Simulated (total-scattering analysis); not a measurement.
# Liquid Ni under pressure

The plot shows four simulated samples of liquid Ni at 2120 K that differ in pressure. The method: classical molecular dynamics, EAM universal-3 functions (Foiles, Baskes and Daw, Phys. Rev. B 33, 7983 (1986)). Each curve is an average over some 8 ps. Each sample was melted from a random start and cooled at 100 K/ps.

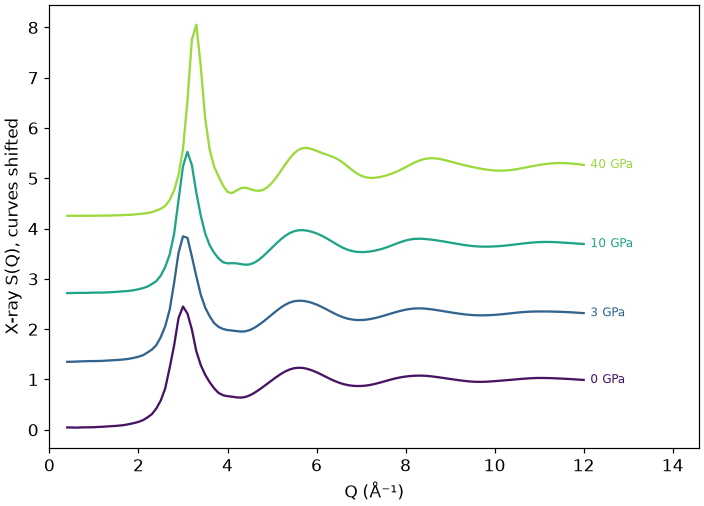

| pressure (GPa) | density (g/cm³) | highest peak of S(Q) (Å⁻¹) | S there |
| --- | --- | --- | --- |
| 0 | 7.28 | 3.00 | 2.45 |
| 3 | 7.59 | 3.04 | 2.58 |
| 10 | 8.15 | 3.10 | 2.83 |
| 40 | 9.64 | 3.28 | 3.85 |

From 0 GPa to 40 GPa the density rises by 32 %. The highest peak of S(Q) moves out from 3.00 to 3.28 Å⁻¹, since distances shrink. If all of them shrank alike, it would move by a third of the gain in density, to 3.30 Å⁻¹.

Measured cost of this study's runs, whether or not they are used above (LAMMPS, Ni, 600 atoms), all on 1 thread of Arm Neoverse V2, shared host:

| run | wall time |
| --- | --- |
| dynamics of 12655 steps in all | 6.9 s |
| dynamics of 12641 steps in all | 7 s |
| dynamics of 12657 steps in all | 7.2 s |
| dynamics of 12629 steps in all | 7.8 s |
